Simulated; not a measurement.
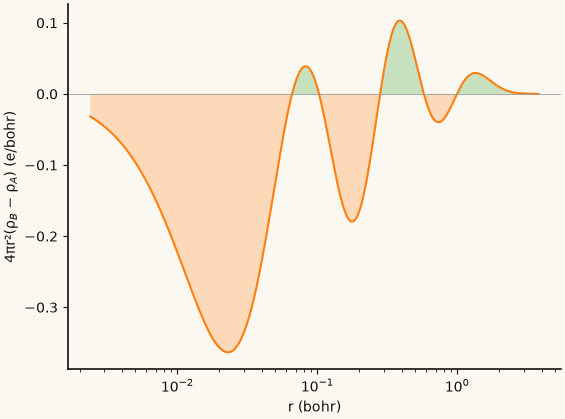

The scandium ion Sc³⁺ in [Ar] was computed at two levels of relativity: the non-relativistic run; the scalar-relativistic run. Computed with the in-house radial solver. Models: non-relativistic Kohn-Sham, PBE, spin-unpolarised, spherical densities, point nucleus and scalar-relativistic Kohn-Sham, PBE, spin-unpolarised, spherical densities, finite nucleus.

The plot shows the radial density of run B less that of run A; on the logarithmic r axis, areas aren't charges.

Assign A and B and describe the change of the density.

Answer. A is the scalar-relativistic run; B is the non-relativistic run. B holds 0.043 electrons more than A where the difference is positive (most at r = 0.39 bohr) and 0.043 electrons fewer where it is negative (most at r = 0.023 bohr), with no net change. Relativity draws the inner s and p1/2 density in, so the more relativistic run gains charge close to the nucleus.

Timing: of two timed runs behind this, the shorter needed 0.07 s of wall time and the longer 0.08 s, on one thread (processor not recorded).
